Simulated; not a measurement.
# Bands of KMgH₃ along high-symmetry lines

KMgH₃, cubic, space group Pm3̄m (No. 221); a = 4.025 Å. The bands below were computed with PBE (a plane-wave cutoff of 420 eV and 6 × 6 × 6 k-points). Dots are the computed points. Zero is the top of the valence band.

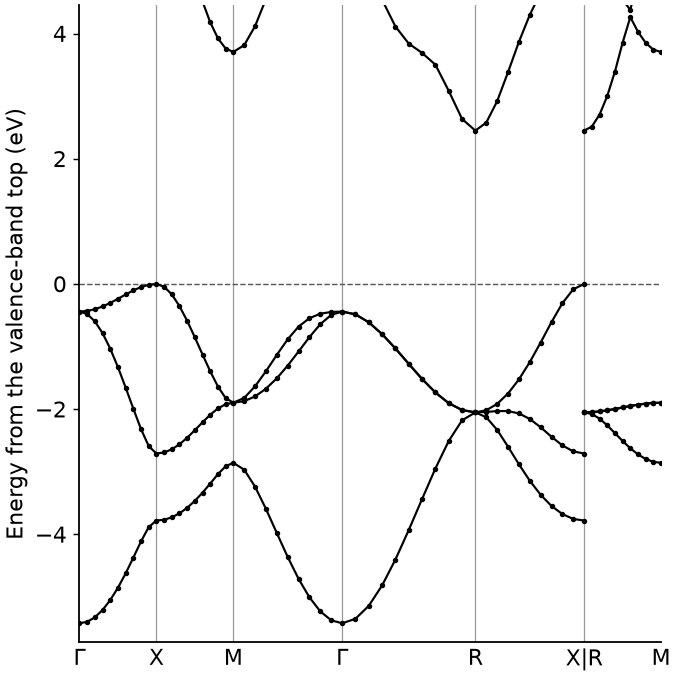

Along this path the valence-band top lies at X and the conduction-band bottom at R. The gap between them is 2.45 eV and indirect; the smallest vertical gap is 4.50 eV, at R. The uppermost set of filled bands, three in number, spans 5.4 eV on these lines. Gaps from PBE tend to fall short of measured ones, often by a third or more.

Measured cost: 2.2 s on 1 × NVIDIA H100 80GB HBM3 (shared by up to 3 runs) with 3 threads of AMD EPYC 7R13 (Zen 3), shared host (SCF and bands, PBE, KMgH3, 5 atoms, k-mesh 6×6×6, cutoff 420 eV).
